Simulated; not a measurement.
## EuSe: parallel and opposed starts

Wanted: the moments of EuSe and the energy of each order that was tried.

Calculated with an electronic-structure code; PBEsol with U = 6 eV on Eu f; plane-wave spin-polarised DFT, collinear, default PAW files, self-consistent single point.

**1. Set-up**

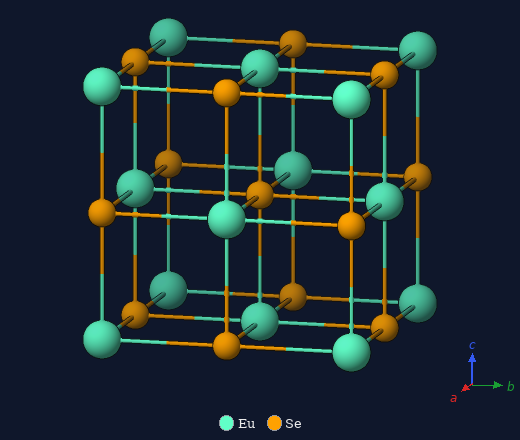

The cell as given, slightly off an axis (europium green, selenium orange). This picture shows the conventional cell, with its axes. Some periodic images of atoms are drawn too.

Coordinates:

```cif
data_structure
_symmetry_space_group_name_H-M 'P 1'
_symmetry_Int_Tables_number 1
_cell_length_a 4.3777
_cell_length_b 4.3777
_cell_length_c 4.3777
_cell_angle_alpha 60.000
_cell_angle_beta 60.000
_cell_angle_gamma 60.000
_cell_volume 59.32
loop_
_atom_site_label
_atom_site_type_symbol
_atom_site_fract_x
_atom_site_fract_y
_atom_site_fract_z
_atom_site_occupancy
Eu1 Eu 0.00000 0.00000 0.00000 1
Se2 Se 0.50000 0.50000 0.50000 1
```

**2. Start 1: ferro +**

A self-consistent run from these starting moments shows which magnetic state they lead to.

All moments start parallel, the simplest order.

input.yaml

```yaml
crystal:
  lattice:
    - [0.0, 3.0955, 3.0955]
    - [3.0955, 0.0, 3.0955]
    - [3.0955, 3.0955, 0.0]
  atoms:
    - { symbol: Eu, position: [0.0, 0.0, 0.0], spin: 7.0 }
    - { symbol: Se, position: [0.5, 0.5, 0.5] }
magnetization:
  spin_polarized: true
kpoints:
  mp_grid: { grid: [8, 8, 8] }
hamiltonian:
  xc: pbesol
  hubbard: { sites: [{ species: Eu, l: f, u_eff: 6.0 }] }
scf:
  occupations: { method: fermi_dirac, width: 0.02 }
checkpoint:
  write: ground.run
  compress: false
  write_wavefunctions: false
  write_every: 100000
```

Started as:

```console
$ dft run input.yaml --threads 2 --pin off --max-ram 5120MiB --backend cpu --events-out ev --progress --plain --runs-dir out
```

Numbers of over 12 decimals in the logs are rounded to 6 here.

The program printed:

```text
Eu: projections on atomic orbitals take those of the free atom [Kr 4d10] 4f7 5s2 5p6 5d0 6s2, of charge +0.00 (hamiltonian.pseudopotentials.projection_atoms); the dataset's partial waves leave at most 1.0e-3 of an orbital's norm unspanned inside its sphere
Se: projections on atomic orbitals take those of the free atom [Ar] 3d10 4s2 4p4, of charge +0.00 (hamiltonian.pseudopotentials.projection_atoms); the dataset's partial waves leave at most 2.3e-6 of an orbital's norm unspanned inside its sphere
Engine: dft, aarch64-unknown-linux-gnu
Pseudopotentials: kind: paw
Pseudopotential: Eu, paw, valence charge 17, recommended cutoff 420 eV (normal), Eu.paw
Pseudopotential: Se, paw, valence charge 16, recommended cutoff 420 eV (normal), Se.paw
Functional definition: PBEsol
  exchange = pbesol_x
  correlation = pbesol_c
Crystal: 2 atoms, lattice volume = 59.323 Å³
Basis set: ecut = 420 eV, 1211 PW (Γ)
Bands: 27, of which v1, the nominal top of the filled ones, is band 17 counted from 1 (16 counted from 0)
Symmetry: 48 space group operations
Space group: Fm-3m (ITA 225), of the structure as read, at distance tolerance 3.9e-5 Å
Magnetic group: BNS 225.116 (UNI 1618), of the structure as read, at distance tolerance 3.9e-5 Å
k-points: 29 of 512
Non-local potential: Eu, projectors of the file, l = 0: 3, l = 1: 2, l = 2: 2, l = 3: 3
Non-local potential: Se, projectors of the file, l = 0: 2, l = 1: 2, l = 2: 3, l = 3: 1
PAW form: soft (Blöchl's): semilocal exchange-correlation on the pseudo side does not see the compensation charge
PAW frozen core: Eu, regenerated for the run's functional, and the local potential with it (the file was generated under x = pbe(κ = 0.804, μ = 0.219515), c = pbe(β = 0.066725))
PAW frozen core: Se, regenerated for the run's functional, and the local potential with it (the file was generated under x = pbe(κ = 0.804, μ = 0.219515), c = pbe(β = 0.066725))
PAW one-centre angular grid: Eu, 590 points (default); XC on 64 Gauss nodes
PAW one-centre angular grid: Se, 590 points (default); XC on 64 Gauss nodes
Initial density: superposition of atomic densities (chi_scale 0.1, normalization cell)
Initial wavefunctions: pseudopotential atomic-orbital guess
Functional: x = pbesol(κ = 0.804, μ = 0.123457), c = pbesol(β = 0.046)
SCF iter   1: F=—  HF=-14090.924446 eV  |F-HF|=—  |Δ(HF+E_count)|=         —  Δρ=5.36e-2 (↑5.36e-2 ↓3.06e-2)  dr2=1.86e0  dr2_m=5.36e-1  M=7.000 μB ∫|m|=7.089 μB  β_m=0.30  ethr=3.10e-3  ⟨swp⟩=6.3  Hψ=6328  notcnv=0  defer=16
preconditioner: auto → none  [insulator: Δε(μ)=0.218 eV  Ē_g=14.365 eV  σ=0.020 eV  W_gap=0.99  n_scr=14 (ndim 8)  ℏωp=22.1 eV  f_vac=0.000  D(μ)=0.01/eV (n_scr^D=0)  ε∞_Penn≈3.4]
SCF iter   2: F=—  HF=-14091.174207 eV  |F-HF|=—  |Δ(HF+E_count)|=   2.50e-1  Δρ=2.47e-2 (↑2.47e-2 ↓1.81e-2)  dr2=2.25e-1  dr2_m=1.93e-1  M=7.000 μB ∫|m|=7.099 μB  β_m=0.38  ethr=3.10e-3  ⟨swp⟩=3.1  Hψ=3638  notcnv=0
SCF iter   3: F=—  HF=-14091.928460 eV  |F-HF|=—  |Δ(HF+E_count)|=   7.54e-1  Δρ=1.54e-2 (↑1.54e-2 ↓8.81e-3)  dr2=7.31e-2  dr2_m=6.13e-2  M=7.000 μB ∫|m|=7.127 μB  β_m=0.54  ethr=6.82e-4  ⟨swp⟩=2.7  Hψ=2876  notcnv=0
SCF iter   4: F=—  HF=-14092.446196 eV  |F-HF|=—  |Δ(HF+E_count)|=   5.18e-1  Δρ=4.62e-3 (↑4.62e-3 ↓2.10e-3)  dr2=9.99e-3  dr2_m=4.14e-3  M=7.000 μB ∫|m|=7.148 μB  β_m=0.59  ethr=2.22e-4  ⟨swp⟩=3.5  Hψ=3465  notcnv=0
SCF iter   5: F=—  HF=-14092.475730 eV  |F-HF|=—  |Δ(HF+E_count)|=   2.95e-2  Δρ=2.80e-3 (↑2.80e-3 ↓1.02e-3)  dr2=3.32e-3  dr2_m=1.62e-3  M=7.000 μB ∫|m|=7.150 μB  β_m=0.65  ethr=3.03e-5  ⟨swp⟩=2.9  Hψ=3583  notcnv=0
SCF iter   6: F=—  HF=-14092.479067 eV  |F-HF|=—  |Δ(HF+E_count)|=   3.34e-3  Δρ=6.48e-4 (↑6.48e-4 ↓1.39e-4)  dr2=1.43e-4  dr2_m=6.90e-5  M=7.000 μB ∫|m|=7.144 μB  β_m=0.64  ethr=1.00e-5  ⟨swp⟩=2.9  Hψ=3371  notcnv=0
SCF iter   7: F=—  HF=-14092.479241 eV  |F-HF|=—  |Δ(HF+E_count)|=   1.74e-4  Δρ=1.90e-4 (↑1.90e-4 ↓6.31e-5)  dr2=1.42e-5  dr2_m=6.11e-6  M=7.000 μB ∫|m|=7.142 μB  β_m=0.82  ethr=4.33e-7  ⟨swp⟩=2.4  Hψ=2994  notcnv=0
Initial density: handed on by an earlier stage of this run
iter 1 solved again at ethr=5.87e-8 eV; its pass at ethr=3.03e-6 eV (dr2=1.94e-5 eV) is discarded
SCF iter   1: F=—  HF=-14092.479244 eV  |F-HF|=—  |Δ(HF+E_count)|=         —  Δρ=1.53e-4 (↑1.53e-4 ↓6.33e-5)  dr2=8.50e-6  dr2_m=4.34e-6  M=7.000 μB ∫|m|=7.142 μB  ethr=5.87e-8  ⟨swp⟩=2.3  Hψ=12364  notcnv=0
iteration 1: the SCF starts in the orbital order of the open f shells that the search before it chose, by its bands or by converging an SCF in each of two, with that order's moments; no other order was found more than 0.2 meV higher (one found slightly lower counts as degenerate)
preconditioner: auto → none  [insulator: Δε(μ)=0.688 eV  Ē_g=13.993 eV  σ=0.020 eV  W_gap=1.00  n_scr=14 (ndim 8)  ℏωp=22.1 eV  f_vac=0.016  D(μ)=0.00/eV (n_scr^D=0)  ε∞_Penn≈3.5]
SCF iter   2: F=—  HF=-14092.479261 eV  |F-HF|=—  |Δ(HF+E_count)|=   1.70e-5  Δρ=1.47e-4 (↑1.47e-4 ↓3.59e-5)  dr2=1.83e-5  dr2_m=2.01e-6  M=7.000 μB ∫|m|=7.141 μB  β_m=0.30  ethr=2.58e-8  ⟨swp⟩=2.1  Hψ=2641  notcnv=0
SCF iter   3: F=—  HF=-14092.479253 eV  |F-HF|=—  |Δ(HF+E_count)|=   8.10e-6  Δρ=1.56e-5 (↑1.56e-5 ↓1.51e-5)  dr2=1.20e-8  dr2_m=1.19e-7  M=7.000 μB ∫|m|=7.141 μB  β_m=0.30  ethr=3.03e-10  ⟨swp⟩=3.5  Hψ=6806  notcnv=0
SCF iter   4: F=-14092.479253 eV  HF=-14092.479253 eV  |F-HF|=1.59e-7  |Δ(HF+E_count)|=   1.37e-7  Δρ=1.35e-5 (↑1.35e-5 ↓1.13e-5)  dr2=1.15e-8  dr2_m=7.75e-8  M=7.000 μB ∫|m|=7.141 μB  ethr=3.63e-11  ⟨swp⟩=3.1  Hψ=3660  notcnv=0
SCF 1 converged in 4 iterations: F = -14092.479253 eV  dr2 = 1.15e-8
  greatest PAW one-centre occupation: 1.000 electrons in one spin orbital (limit 2), on the Eu atom at site 0 (counted from 0), in its partial waves of l = 0
SCF converged after 11 iterations (7 of them in the search for the orbital order of the open f shells)
Magnetization: 7.0000 μB (20.0000 up, 13.0000 down)
Absolute magnetization: 7.1364 μB (∫|ρ↑−ρ↓|, with the PAW one-centre terms)
Spin contamination: 0.0091 ħ² per cell (⟨S²⟩ above its minimum at these occupations)
Per-site moments (μB) at R_I (Å): [(6.889572048619, 1.27689375), (-0.065766, 1.27689375)]
Free energy (F): -14092.479253 eV
Harris-Foulkes:  -14092.479253 eV  (|F-HF|=1.59e-7)
Internal energy: -14092.479253 eV  (E = F + TS)
E sigma→0 (E₀):  -14092.479253 eV
Fermi energy:    9.479407 eV
--- Per-component energies (eV) ---
  E_band       = -391.123534
  E_kinetic    = 469.546798
  E_local      = -4422.610501  (includes V_loc(G=0)·N_el)
  E_nonlocal   = -109.588639
  E_hartree    = 2002.014943
  E_xc         = -278.971282
  E_vxc        = -300.135818  (∫ρ·V_xc dr)
  E_hubbard    = 0.106539  (on-site DFT+U / exact-exchange correction)
  E_vhub       = -20.750579  (the Hubbard potential's part of the band-sum identity)
  E_paw        = -8159.237186  (= ΣΔE_a)
  E_vpaw       = -11.608952  (= ΣTr[D̂ρ^β])
  E_aug_tail   = -0.000603  (compensation charges beyond the density's cutoff)
  E_ewald      = -3595.334603
  E_core_change = 1.595282  (= ΣΔE_core)
  E_smearing   = -0.000000  (= −TS)
  E_closure    = 0.000000  (closes the sum)
  Σ components = -14092.479253   (vs F -14092.479253, Δ=0.00e0)
--- Band table (eV; the first three rows and the last of 58) ---
  k-point 0 ↑: bands = [... 13 lower, 7.7680, 7.9340, 7.9340, 7.9340, 9.1400, 9.1400, 9.1400, 10.9270, ... 6 higher]
  k-point 1 ↑: bands = [... 13 lower, 7.7791, 7.9152, 7.9152, 7.9348, 8.5949, 8.8274, 8.8274, 11.4338, ... 6 higher]
  k-point 2 ↑: bands = [... 13 lower, 7.8016, 7.8725, 7.8725, 7.9364, 8.1313, 8.3204, 8.3204, 11.7760, ... 6 higher]
  k-point 28 ↓: bands = [... 13 lower, 12.8389, 12.8389, 14.3923, 15.0719, 16.0865, 18.1363, 18.1363, 18.2905, ... 6 higher]
Occupation matrices written to <dir>
```

Wall time 6 s (2 threads of Arm Neoverse V2, shared host); peak memory 0.43 GiB.

The column dr2 measures how far the density is from self-consistency, as an energy; F and HF (Harris–Foulkes) agree once it is small.

Site moment by atom:

```
atom  site moment (μB)
 Eu1              6.89
 Se2             -0.07
```

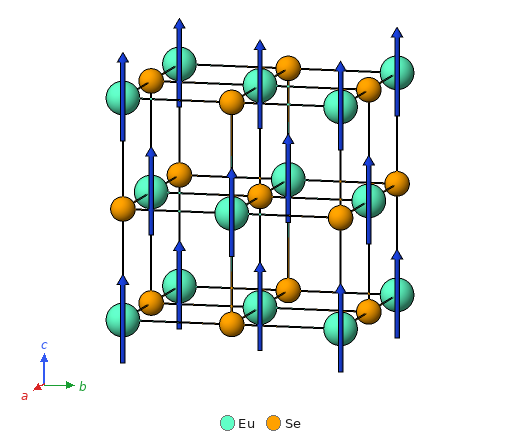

Site moment as arrows, the longest 6.89 μB. Up and down stand for the sign. Arrows give size and sign along the axis of quantisation, drawn up and down the page. Some periodic images of atoms are drawn too.

The run ends ferromagnetic, with moments up to 6.89 μB.

**3. Start 2: antiferro q=(0,1/2,1/2) +−**

Wavevectors q are in fractions of the reciprocal vectors of the first cell as typed.

Opposed moments come next; the k mesh has the same density, so that energies compare.

This order needs a doubled cell of 4 atoms.

input.yaml, the sections that differ from step 2:

```yaml
crystal:
  lattice:
    - [0.0, 3.0955, 3.0955]
    - [6.191, 0.0, 6.191]
    - [6.191, 3.0955, 3.0955]
  atoms:
    - { symbol: Eu, position: [0.0, 0.0, 0.0], spin: 7.0 }
    - { symbol: Eu, position: [0.0, 0.5, 0.0], spin: -7.0 }
    - { symbol: Se, position: [0.5, 0.0, 0.5] }
    - { symbol: Se, position: [0.5, 0.5, 0.5] }
kpoints:
  mp_grid: { grid: [8, 4, 8] }
# magnetization, hamiltonian, scf, checkpoint: as in step 2
```

The program printed:

```text
[...]
Crystal: 4 atoms, lattice volume = 118.646 Å³
Basis set: ecut = 420 eV, 2373 PW (Γ)
Bands: 49, of which v1, the nominal top of the filled ones, is band 33 counted from 1 (32 counted from 0)
Symmetry: 16 space group operations
[...]
k-points: 39 of 256
[...]
Starting magnetic order: antiferromagnet; a translation exchanges its spin sublattices: spin-degenerate at every k-point
[...]
SCF iter   1: F=—  HF=-28181.552610 eV  |F-HF|=—  |Δ(HF+E_count)|=         —  Δρ=4.41e-2 (↑4.41e-2 ↓4.41e-2)  dr2=3.82e0  dr2_m=1.09e0  M=0.000 μB ∫|m|=13.879 μB  β_m=0.30  ethr=3.10e-3  ⟨swp⟩=6.1  Hψ=13053  notcnv=0  defer=59
[...]
spin=Collinear: Resta preconditioning applied to the charge; magnetization (m = ρ↑ − ρ↓) channel mixes plain (no charge-response kernel on spin).
SCF iter   2: F=—  HF=-28182.381111 eV  |F-HF|=—  |Δ(HF+E_count)|=   8.29e-1  Δρ=2.67e-2 (↑2.67e-2 ↓2.67e-2)  dr2=1.34e0  dr2_m=4.44e-1  M=-0.000 μB ∫|m|=13.933 μB  β_m=0.46  ethr=3.10e-3  ⟨swp⟩=4.8  Hψ=8236  notcnv=0  defer=4
[...]
SCF iter   5: F=-28184.948381 eV  HF=-28184.948381 eV  |F-HF|=1.51e-8  |Δ(HF+E_count)|=   7.92e-7  Δρ=4.15e-6 (↑4.14e-6 ↓4.15e-6)  dr2=5.28e-8  dr2_m=8.40e-9  M=0.000 μB ∫|m|=14.129 μB  ethr=1.52e-10  ⟨swp⟩=6.8  Hψ=15936  notcnv=0
SCF 1 converged in 5 iterations: F = -28184.948381 eV  dr2 = 5.28e-8
[...]
SCF converged after 12 iterations (7 of them in the search for the orbital order of the open f shells)
Magnetization: 0.0000 μB (33.0000 up, 33.0000 down)
Absolute magnetization: 14.1266 μB (∫|ρ↑−ρ↓|, with the PAW one-centre terms)
[...]
Per-site moments (μB) at R_I (Å): [(6.886137, 1.27689375), (-6.886137, 1.27689375), (0.022861, 1.27689375), (-0.022861, 1.27689375)]
Free energy (F): -28184.948381 eV
[...]
Internal energy: -28184.948381 eV  (E = F + TS)
E sigma→0 (E₀):  -28184.948381 eV
Fermi energy:    9.466764 eV
[...]
--- Band table (eV; the first three rows and the last of 78) ---
  k-point 0 ↑: bands = [... 29 lower, 8.2564, 8.8287, 8.8958, 8.8958, 10.0339, 11.1146, 11.8886, 11.8886, ... 12 higher]
  k-point 1 ↑: bands = [... 29 lower, 8.1579, 8.4029, 8.5907, 8.6465, 10.5197, 11.6687, 12.1391, 12.1883, ... 12 higher]
  k-point 2 ↑: bands = [... 29 lower, 8.0002, 8.0453, 8.1817, 8.2412, 11.5055, 12.0175, 12.7843, 12.8698, ... 12 higher]
  k-point 38 ↓: bands = [... 29 lower, 7.9314, 7.9314, 7.9340, 8.1231, 12.3170, 12.3170, 12.9517, 12.9517, ... 12 higher]
Occupation matrices written to <dir>
```

It took 27 s on 2 threads; peak memory 0.73 GiB.

Site moment by atom:

```
atom  site moment (μB)
 Eu1              6.89
 Eu2             -6.89
 Se3              0.02
 Se4             -0.02
```

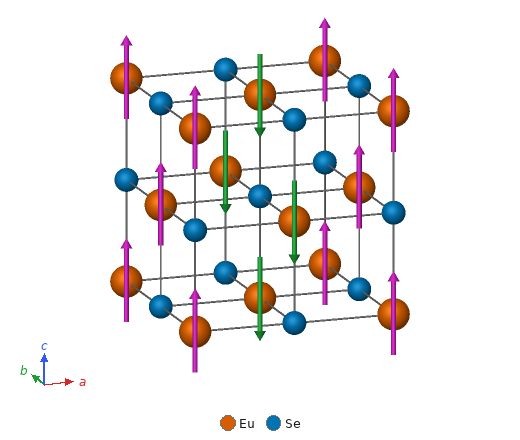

Site moment as arrows, the longest 6.89 μB. Up and down stand for the sign. Arrows give size and sign along the axis of quantisation, drawn up and down the page. The two directions have two colours. Some periodic images of atoms are drawn too.

The run ends antiferromagnetic, with moments up to 6.89 μB, 2.53 meV an atom above the first run in free energy.

**4. Run 3 (antiferro q=(0,0,1/2) +−)**

A self-consistent run from these starting moments shows which magnetic state they lead to.

This order needs a doubled cell of 4 atoms.

This run holds the same structure in another cell (b 8.755 → 4.378 Å, c 7.582 → 8.755 Å, α 30.0 → 60.0°, β 54.7 → 60.0°).

input.yaml, the sections that differ from step 3:

```yaml
crystal:
  lattice:
    - [0.0, 3.0955, 3.0955]
    - [3.0955, 0.0, 3.0955]
    - [6.191, 6.191, 0.0]
  atoms:
    - { symbol: Eu, position: [0.0, 0.0, 0.0], spin: 7.0 }
    - { symbol: Eu, position: [0.0, 0.0, 0.5], spin: -7.0 }
    - { symbol: Se, position: [0.5, 0.5, 0.25] }
    - { symbol: Se, position: [0.5, 0.5, 0.75] }
kpoints:
  mp_grid: { grid: [8, 8, 4] }
# magnetization, hamiltonian, scf, checkpoint: as in step 3
```

The program printed:

```text
[...]
Crystal: 4 atoms, lattice volume = 118.646 Å³
Basis set: ecut = 420 eV, 2381 PW (Γ)
Bands: 49, of which v1, the nominal top of the filled ones, is band 33 counted from 1 (32 counted from 0)
Symmetry: 12 space group operations
[...]
k-points: 35 of 256
[...]
k-point 1 ↑: bands = [... 29 lower, 7.9518, 8.3918, 8.6123, 8.6123, 11.6441, 12.1084, 12.1084, 12.1972, ... 12 higher]
  k-point 2 ↑: bands = [... 29 lower, 7.9518, 8.1713, 8.3798, 8.3798, 11.7732, 12.2036, 12.4941, 12.4941, ... 12 higher]
  k-point 34 ↓: bands = [... 29 lower, 7.9360, 7.9438, 8.0002, 8.0009, 12.4948, 12.8536, 12.8688, 13.0389, ... 12 higher]
Occupation matrices written to <dir>
[key lines of the parts left out:]
SCF converged after 13 iterations (7 of them in the search for the orbital order of the open f shells)
Magnetization: 0.0000 μB (33.0000 up, 33.0000 down)
Free energy (F): -28184.956409 eV
Fermi energy:    9.443896 eV
```

Run time: 29 s. Hardware: 2 threads; peak memory 0.68 GiB; 57 s of CPU time.

Site moment by atom:

```
atom  site moment (μB)
 Eu1              6.90
 Eu2             -6.90
 Se3              0.00
 Se4              0.00
```

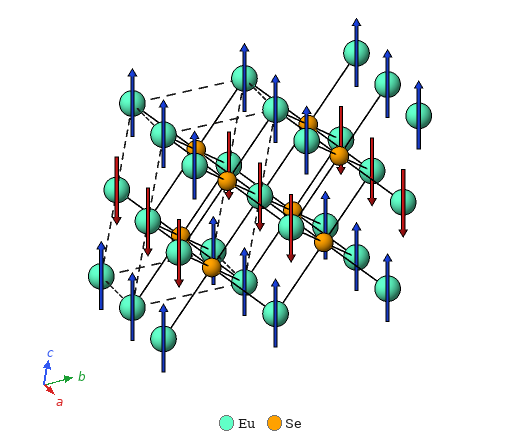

Site moment as arrows, the longest 6.90 μB. Up and down stand for the sign. Arrows give size and sign along the axis of quantisation, drawn up and down the page. The two directions have two colours. Bonds to atoms that aren't drawn are left out. 2×2×1 cells are drawn. Some periodic images of atoms are drawn too.

The run ends antiferromagnetic, with moments up to 6.90 μB, 0.524 meV an atom above the first run in free energy.

**5. Energies of the orders**

Lowest of the starts tried; no proof of the ground state. Ranking, by row:

```
               typed order        final state  order kept  energy over the lowest (meV an atom)  energy (meV a magnetic atom)  largest moment (μB)  net moment (μB a cell)  atoms
                   ferro +      ferromagnetic         yes                                     0                             0                 6.89                       7      2
  antiferro q=(0,0,1/2) +-  antiferromagnetic         yes                                 0.524                         1.049                6.896                       0      4
antiferro q=(0,1/2,1/2) +-  antiferromagnetic         yes                                 2.531                         5.063                6.886                       0      4
```

**6. Check by the couplings**

Couplings from a run on the lowest state (constrained moments), the nearest shells, then any above a tenth of the largest J:

```
 pair  distance (Å)  mean J (meV)  range within the shell (meV)
Eu–Eu          4.38         0.331                             0
Eu–Eu          6.19        -0.203                             0
Eu–Eu          7.58        0.0012                             0
Eu–Eu          8.76       0.00420                             0
Eu–Eu          9.79       -9.4e-4                             0
```

With E = −Σ J e·e over ordered pairs, summed pair by pair out to 10.72 Å, the orders cost (meV a magnetic atom):

```
               typed order  self-consistent  from the couplings
                   ferro +              0.0                 0.0
  antiferro q=(0,0,1/2) +-              1.0                 1.5
antiferro q=(0,1/2,1/2) +-              5.1                 5.3
```

**7. Results**

```yaml
lowest_state_found: ferromagnetic (typed ferro +)
largest_site_moment_in_that_state: 6.89 μB
net_moment_a_cell_in_that_state: 7 μB
next_state: antiferromagnetic, 1.05 meV a magnetic atom higher
```

What this shows: Of the runs that finished, the ferromagnetic state from the start «ferro +» lies lowest, with moments up to 6.89 μB, 1.0 meV a magnetic atom below the next, an antiferromagnetic state. The two lowest states lie so close that the mesh, the functional or spin–orbit coupling could swap them. The moments on Eu change by no more than 1 % between the orders, so they keep their size. The couplings rank the orders as the self-consistent runs do; the largest miss is 0.492 meV, on an order at 1.05 meV.

**Limits.** Only 3 distinct end states were reached, which is no proof of the ground state: further patterns and wavevectors are not in the ranking. The cell is a database entry; whether it is the phase that this substance takes at low temperature was not checked, so the results belong to this structure alone. The 4f shell is half filled, so it carries no orbital moment to first order.

[Logs and program files are shortened in this print: banners, set-up blocks, solver, clock and traceback lines can be left out without a mark of their own.]

[Logs are printed without paths, hosts, clocks, repeated set-up lines and the standing remarks that a program may print on its own settings, such as how far it seeks lower states.]

[Hosts, paths, dates, database ids (printed as entryN), source tags and the programs' standing remarks are cut or masked in the printed files.]

[Where a cell is said to come from a database of computed structures, the database is the Materials Project.]
